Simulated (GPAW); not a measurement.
# Local fields in the response of BN

Qingsongite (BN) in the cubic space group F4̄3m, with a = 3.615 Å. GPAW computed the response with LDA, in the random-phase approximation with local fields, on a mesh of 34 × 34 × 34 k-points, with Lorentzian lines of 0.20 eV full width, widened afterwards by a Gaussian of 0.21 eV to dampen the ripples of the k-mesh.

The dashed curve comes from the same bands and matrix elements, but takes the inner field as uniform.

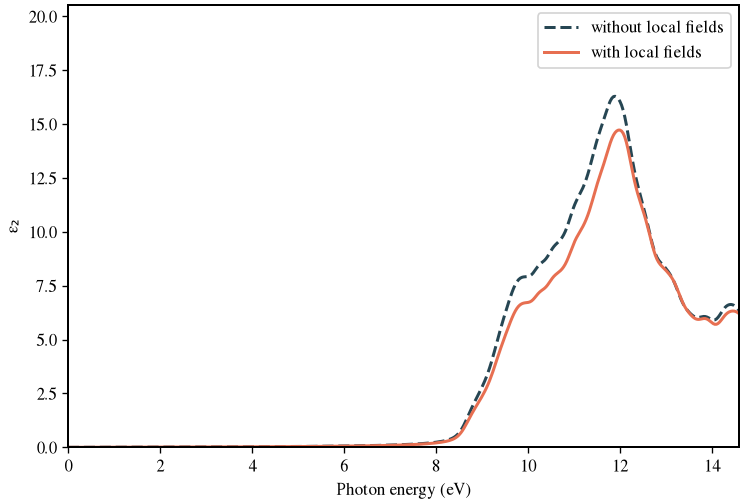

Local fields take the electrons' dielectric constant ε∞ from 4.80 to 4.56, a change of −5.0 %. Over the range shown they shrink the area under ε₂ by 10 %. The tallest peak of ε₂ stays near 12.0 eV while its height goes from 16.3 to 14.7.

Weak waves in the curves can still stem from the k-mesh. The attraction between electron and hole is left out; it would move strength to lower energies. The smallest gap of all, 4.21 eV on the mesh, is indirect; the weak absorption that sets in there needs phonons and is missing here. LDA as a rule gives too small gaps, so direct absorption probably starts at a higher energy in the real crystal.

Measured cost of this study's runs, whether or not they are used above (GPAW, LDA, BN, 2 atoms, cutoff 450 eV), all on 1 thread of Intel Xeon Platinum 8488C (Sapphire Rapids), shared host:

| run | k-mesh | local-field cutoff | wall time |
| --- | --- | --- | --- |
| SCF | 11×11×11 | – | 3.7 s |
| states at fixed density | 34×34×34 | – | 68 s |
| dielectric function | 34×34×34 | 100 eV | 12 s |

Each time is that of one step. Some steps read the files of earlier runs, which need not all be listed here.
